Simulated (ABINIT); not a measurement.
# Quasiparticle gap of Ca2Sn (Fm-3m) in ABINIT, part 2 of 2

Aim: the G0W0 gap of Ca2Sn (Fm-3m) on PBEsol, step by step.

ABINIT 10.8.3; PBEsol and many-body steps on it, plane waves. Known limits of the many-body steps: not at the basis limit; exchange with frozen shells missing; mesh may overstate the screening; no spin-orbit coupling; coarse k mesh.

So far. Step 2 (Ground state): The gap is indirect, with the least direct gap 0.06 eV higher. Step 3 (Empty states on the mesh, 2×2×2 mesh, 67 bands): On this mesh the gap is 0.631 eV.

**4. Screening, 2×2×2 mesh, 61 bands, screening to 87.1 eV**

The RPA dielectric matrix is built and inverted for each q.

This step: RPA screening on PBEsol, plane waves, norm-conserving pseudopotentials.

run.abi reads:

```
acell 3*1.0 Angstrom
rprim 
  0.000000000000 3.780530860000 3.780530860000
  3.780530860000 0.000000000000 3.780530860000
  3.780530860000 3.780530860000 0.000000000000
ntypat 2
znucl 20 50
natom 3
typat 1 1 2
xred 
  0.750000000000 0.750000000000 0.750000000000
  0.250000000000 0.250000000000 0.250000000000
  0.000000000000 0.000000000000 0.000000000000
pp_dirpath "pseudos"
pseudos "Ca.upf, Sn.upf"
ecut 32
ngkpt 2 2 2
nshiftk 1
shiftk 0 0 0
kptopt 1
chksymbreak 0
istwfk *1
occopt 1
irdwfk 1
optdriver 3
nband 61
ecuteps 3.2
inclvkb 2
awtr 1
symchi 1
indata_prefix "in"
outdata_prefix "out"
tmpdata_prefix "tmp"
```

Launch:

```sh
OMP_NUM_THREADS=1 mpirun -n 4 abinit run.abi > log
```

Numbers of over 12 decimals in the logs are rounded to 6 here.

Output:

```text
.Version 10.8.3 of ABINIT. v10.8.2 released Aug 2026.

 Symmetries : space group Fm -3 m (#225); Bravais cF (face-center cubic)
[... echo of the input left out ...]
== DATASET  1 ==================================================================
-   mpi_nproc: 4, omp_nthreads: 1 (-1 if OMP is not activated)

--- !DatasetInfo
iteration_state: {dtset: 1, }
dimensions: {natom: 3, nkpt: 3, mband: 61, nsppol: 1, nspinor: 1, nspden: 1, mpw: 6346, }
cutoff_energies: {ecut:  32.0, pawecutdg:  -1.0, }
electrons: {nelect:   3.40000000E+01, charge:   0.00000000E+00, occopt:   1.00000000E+00, tsmear:   1.00000000E-02, }

 SCREENING: Calculation of the susceptibility and dielectric matrices

 Based on a program developped by R.W. Godby, V. Olevano, G. Onida, and L. Reining.
 Incorporated in ABINIT by V. Olevano, G.-M. Rignanese, and M. Torrent.
.Using double precision arithmetic ; gwpc =  8

[... cell and pseudopotentials left out ...]
--------------------------------------------------------------------------------

 ==== K-mesh for the wavefunctions ====
 Number of points in the irreducible wedge :     3
[... list of points left out ...]
 Together with 48 symmetry operations and time-reversal symmetry
 yields     8 points in the full Brillouin Zone.

 ==== Q-mesh for the screening function ====
 Number of points in the irreducible wedge :     3
[... list of points left out ...]
 Together with 48 symmetry operations and time-reversal symmetry
 yields     8 points in the full Brillouin Zone.

 setmesh: FFT mesh size selected  =    36x   36x   36
          total number of points  =        46656

 vcoul_init : cutoff-mode = AUXILIARY_FUNCTION
 q-points for optical limit:   1
     1)      0.000010    0.000020    0.000030

- screening: taking advantage of time-reversal symmetry
- Maximum band index for partially occupied states nbvw = 17
- Remaining bands to be divided among processors   nbcw = 44
- Number of bands treated by each node ~11

 Number of electrons calculated from density =   34.0000; Expected =   34.0000
 average of density, n =  0.046622
 r_s =    1.7236
 omega_plasma =   20.8282 [eV]

 calculating chi0 at frequencies [eV] :
  1    0.000000E+00    0.000000E+00
  2    0.000000E+00    2.082824E+01

--------------------------------------------------------------------------------
  q-point number  1        q = ( 0.000000, 0.000000, 0.000000) [r.l.u.]
--------------------------------------------------------------------------------
[... chi0 elements left out ...]
 For q-point:  0.000010 0.000020 0.000030
  dielectric constant =  46.7184
  dielectric constant without local fields =  60.3785

  Average fulfillment of the sum rule on Im[epsilon] for q-point    1 :     43.71  [%]
[... wings left out ...]
  q-point number  2        q = ( 0.500000, 0.000000, 0.000000) [r.l.u.]
--------------------------------------------------------------------------------
[... chi0 elements left out ...]
  Average fulfillment of the sum rule on Im[epsilon] for q-point    2 :     50.73  [%]

 [... 1 further q-points ...]
```

Wall time 5.1 s (4 MPI ranks of Arm Neoverse V2, shared host); peak memory 0.62 GiB.

Numbers from this step:

```
ε∞ with local fields, on this mesh, along the program's q direction : 46.72
the same without local fields                                       : 60.38
plasma frequency                                                    : 20.83 eV
plane waves in the screening matrix                                 : 181
```

Local fields lower ε∞ by 23 %. On a Γ-centred mesh this coarse the value itself is usually too large, while a short band sum pulls it down.

**5. Self-energy, 2×2×2 mesh, 61 bands, screening to 87.1 eV**

The self-energy is evaluated for the states that the input lists, and the levels follow from it, in one-shot runs by the linearised quasiparticle equation.

This step: G0W0 on PBEsol, plane waves, norm-conserving pseudopotentials.

run.abi: that of step 4 with these lines changed.

```diff
@@ -24,8 +24,19 @@
 irdwfk 1
-optdriver 3
+optdriver 4
 nband 61
+gwcalctyp 0
+ecutsigx 32
+symsigma 1
+nkptgw 3
+kptgw 
+  0.5000000000 0.0000000000 0.0000000000
+  0.5000000000 0.5000000000 0.0000000000
+  0.0000000000 0.0000000000 0.0000000000
+bdgw 
+  16 19
+  16 19
+  15 20
 ecuteps 3.2
-inclvkb 2
-awtr 1
-symchi 1
+irdscr 1
+ppmodel 1
 indata_prefix "in"
```

Output:

```text
.Version 10.8.3 of ABINIT. v10.8.2 released Aug 2026.

 Symmetries : space group Fm -3 m (#225); Bravais cF (face-center cubic)
[... echo of the input left out ...]
== DATASET  1 ==================================================================
-   mpi_nproc: 4, omp_nthreads: 1 (-1 if OMP is not activated)

--- !DatasetInfo
iteration_state: {dtset: 1, }
dimensions: {natom: 3, nkpt: 3, mband: 61, nsppol: 1, nspinor: 1, nspden: 1, mpw: 6346, }
cutoff_energies: {ecut:  32.0, pawecutdg:  -1.0, }
electrons: {nelect:   3.40000000E+01, charge:   0.00000000E+00, occopt:   1.00000000E+00, tsmear:   1.00000000E-02, }

 SIGMA: Calculation of the GW corrections

 Based on a program developped by R.W. Godby, V. Olevano, G. Onida, and L. Reining.
 Incorporated in ABINIT by V. Olevano, G.-M. Rignanese, and M. Torrent.
.Using double precision arithmetic ; gwpc =  8

[... cell and pseudopotentials left out ...]
--------------------------------------------------------------------------------

 ==== K-mesh for the wavefunctions ====
 Number of points in the irreducible wedge :     3
[... list of points left out ...]
 Together with 48 symmetry operations and time-reversal symmetry
 yields     8 points in the full Brillouin Zone.

 ==== Q-mesh for screening function ====
 Number of points in the irreducible wedge :     3
[... list of points left out ...]
 Together with 48 symmetry operations and time-reversal symmetry
 yields     8 points in the full Brillouin Zone.

 vcoul_init : cutoff-mode = AUXILIARY_FUNCTION
 q-points for optical limit:   1
     1)      0.000010    0.000020    0.000030
 setmesh: FFT mesh size selected  =    54x   54x   54
          total number of points  =       157464

 Number of electrons calculated from density =   34.0000; Expected =   34.0000
 average of density, n =  0.046622
 r_s =    1.7236
 omega_plasma =   20.8282 [eV]

 === KS Band Gaps ===
  >>>> For spin  1
   Minimum direct gap =   0.6951 [eV], located at k-point      :   0.5000  0.5000  0.0000
   Fundamental gap    =   0.6314 [eV], Top of valence bands at :   0.5000  0.0000  0.0000
                                       Bottom of conduction at :   0.5000  0.5000  0.0000
 SIGMA fundamental parameters:
 PLASMON POLE MODEL  1
 number of plane-waves for SigmaX                 6231
 number of plane-waves for SigmaC and W            181
 number of plane-waves for wavefunctions          6231
 number of bands                                    61
 number of independent spin polarizations            1
 number of spinorial components                      1
 number of k-points in IBZ                           3
 number of q-points in IBZ                           3
 number of symmetry operations                      48
 number of k-points in BZ                            8
 number of q-points in BZ                            8
 number of frequencies for dSigma/dE                 9
 frequency step for dSigma/dE [eV]                0.25
 number of omega for Sigma on real axis              0
 max omega for Sigma on real axis  [eV]           0.00
 zcut for avoiding poles [eV]                     0.10

 EPSILON^-1 parameters (SCR file):
 dimension of the eps^-1 matrix on file            181
 dimension of the eps^-1 matrix used               181
 number of plane-waves for wavefunctions          6231
 number of bands                                    61
 number of q-points in IBZ                           3
 number of frequencies                               2
 number of real frequencies                          1
 number of imag frequencies                          1

 matrix elements of self-energy operator (all in [eV])

 Perturbative Calculation

--- !SelfEnergy_ee
iteration_state: {dtset: 1, }
kpoint     : [   0.500,    0.000,    0.000, ]
spin       : 1
KS_gap     :    2.299
QP_gap     :    3.273
Delta_QP_KS:    0.974
data: !SigmaeeData |
     Band     E0 <VxcDFT>   SigX SigC(E0)      Z dSigC/dE  Sig(E)    E-E0       E
       16   3.441 -10.359 -11.638   1.416   0.778  -0.285 -10.253   0.107   3.548
       17   3.441 -10.359 -11.638   1.416   0.778  -0.285 -10.253   0.107   3.548
       18   5.741 -10.260  -4.940  -3.912   0.768  -0.303  -9.179   1.080   6.821
       19   5.741 -10.260  -4.940  -3.912   0.768  -0.303  -9.179   1.080   6.821

--- !SelfEnergy_ee
iteration_state: {dtset: 1, }
kpoint     : [   0.500,    0.500,    0.000, ]
spin       : 1
KS_gap     :    0.695
QP_gap     :    1.347
Delta_QP_KS:    0.651
data: !SigmaeeData |
     Band     E0 <VxcDFT>   SigX SigC(E0)      Z dSigC/dE  Sig(E)    E-E0       E
       16   3.378  -9.815 -11.513   1.554   0.776  -0.289  -9.927  -0.112   3.266
       17   3.378  -9.815 -11.513   1.554   0.776  -0.289  -9.927  -0.112   3.266
       18   4.073  -7.706  -3.683  -3.333   0.782  -0.279  -7.167   0.540   4.612
       19   4.956  -9.990  -4.968  -3.718   0.769  -0.300  -8.988   1.002   5.958

--- !SelfEnergy_ee
iteration_state: {dtset: 1, }
kpoint     : [   0.000,    0.000,    0.000, ]
spin       : 1
KS_gap     :    1.830
QP_gap     :    2.143
Delta_QP_KS:    0.313
data: !SigmaeeData |
     Band     E0 <VxcDFT>   SigX SigC(E0)      Z dSigC/dE  Sig(E)    E-E0       E
       15   3.235 -10.307 -11.359   1.300   0.770  -0.298 -10.116   0.191   3.426
       16   3.235 -10.307 -11.359   1.300   0.770  -0.298 -10.116   0.191   3.426
       17   3.235 -10.307 -11.359   1.300   0.770  -0.298 -10.116   0.191   3.426
       18   5.065  -8.503  -4.506  -3.356   0.785  -0.274  -8.000   0.504   5.569
       19   5.329 -11.390  -5.593  -3.989   0.758  -0.319 -10.019   1.371   6.700
       20   5.329 -11.390  -5.593  -3.989   0.758  -0.319 -10.019   1.371   6.700

 New Fermi energy :        1.499388E-01 Ha ,    4.080042E+00 eV

 === QP Band Gaps ===
  >>>> For spin  1
   Minimum direct gap =   1.3465 [eV], located at k-point      :   0.5000  0.5000  0.0000
   Fundamental gap    =   1.0643 [eV], Top of valence bands at :   0.5000  0.0000  0.0000
                                       Bottom of conduction at :   0.5000  0.5000  0.0000

== END DATASET(S) ==============================================================
================================================================================

 -outvars: echo values of variables after computation  --------
           etotal      0.0000000000E+00
            nband          61
             nkpt           3
          spgroup         225
 [... the other variables as echoed above ...]

 Calculation completed.
```

Elapsed: 4.5 s, on 4 MPI ranks; peak memory 0.81 GiB; 18 s of CPU time.

This step gave:

| Quantity | Value |
| --- | --- |
| G0W0 gap on the points computed | 1.064 eV |
| starting gap on the mesh | 0.6313 eV |
| k of the valence top | 0.5, 0, 0 |
| k of the conduction bottom | 0.5, 0.5, 0 |
| Z at the valence top | 0.778 |
| Z at the conduction bottom | 0.782 |
| least direct G0W0 gap on the computed points | 1.346 eV |

The gap on the mesh goes from 0.63 eV to 1.06 eV, a correction of +0.43 eV.

Limits: finite bands, cutoff and mesh; exchange with frozen shells missing; no spin-orbit coupling; coarse k mesh. v1 is the top filled band, c1 the lowest empty one. Levels before and after the correction, in eV, zero at the valence-band top of each column:

```csv
,conduction bottom,valence top
Kohn-Sham,0.63,0.00
G0W0,1.06,0.00
```

```
                       level  energy (eV)
Kohn-Sham    (0.5 0 0) v2-v1        0.000
Kohn-Sham    (0.5 0 0) c1-c2        2.299
Kohn-Sham  (0.5 0.5 0) v2-v1       -0.064
Kohn-Sham     (0.5 0.5 0) c1        0.631
Kohn-Sham     (0.5 0.5 0) c2        1.515
     G0W0    (0.5 0 0) v2-v1        0.000
     G0W0    (0.5 0 0) c1-c2        3.273
     G0W0  (0.5 0.5 0) v2-v1       -0.282
     G0W0     (0.5 0.5 0) c1        1.064
     G0W0     (0.5 0.5 0) c2        2.410
```

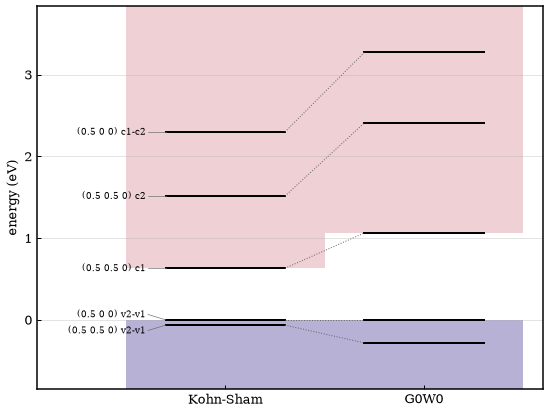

Levels before and after the correction. Shaded: valence and conduction bands.

**6. Where the time went**

Times are wall times on 4 MPI ranks of Arm Neoverse V2, shared host, good to a factor of about two.

```csv
step,time,share,memory (GiB)
ground state,31 s,60 %,0.43
empty states on the mesh,11 s,22 %,0.33
screening,5.1 s,10 %,0.62
self-energy,4.5 s,9 %,0.81
```

**7. Results**

```yaml
pbesol_gap: 0.63 eV, indirect
g0w0_gap_on_the_mesh: 1.06 eV
gw_settings: 2×2×2 mesh, 61 bands, screening to 87.1 eV, Godby-Needs plasmon pole
known_limits: not at the basis limit; exchange with frozen shells missing; mesh may overstate the screening; no spin-orbit coupling; coarse k mesh
```

What this shows: G0W0 moves the gap on the mesh from 0.63 eV to 1.06 eV (+0.43 eV), with Z of 0.78 and 0.78 at the edges. Local fields lower the RPA ε∞ on this mesh from 60.38 to 46.72; a Γ-centred mesh this coarse tends to raise both, most where the direct gap is narrow, while a short band sum lowers them. The dearest step here is «ground state». Bands and cutoff are finite, so the gap is not at the basis limit. The miss can reach some tenths of an eV and take either sign; the mesh is an error of its own. The 2×2×2 mesh is coarse for this cell, which bears on the long-range parts of exchange and screening. The norm-conserving file of at least one element keeps a d shell over frozen s and p shells of the same row. Exchange with those shells is missing from the self-energy, an error of 0.3 to 0.9 eV in cases checked, whose sign depends on which edge lies on those atoms. The RPA ε∞ on this mesh reaches over 25; with a narrow direct gap a coarse mesh can overstate it, and the correction is then too small. The many-body steps are scalar-relativistic: spin-orbit coupling is not in them.

[Paths, hosts, dates, memory and timing lines, banners, echoed tables and standing remarks are left out of the program output.]

[Logs are printed without paths, hosts, clocks, repeated set-up lines and the standing remarks that a program may print on its own settings, such as how far it seeks lower states.]

[Runs of the session that timed out or met a known fault of the program may be left out.]

[Hosts, paths, dates, database ids (printed as entryN), source tags and the programs' standing remarks are cut or masked in the printed files.]

[G0W0 gaps are taken among the corrected bands and points alone; a level outside them can change the order at an edge.]

[Where the unnamed code stands beside ABINIT at settings called matched, ABINIT's density can come from a denser mesh and the files from another edition; pairs whose starting gaps differed by over 0.03 eV were left out, so agreement reads better than it is.]
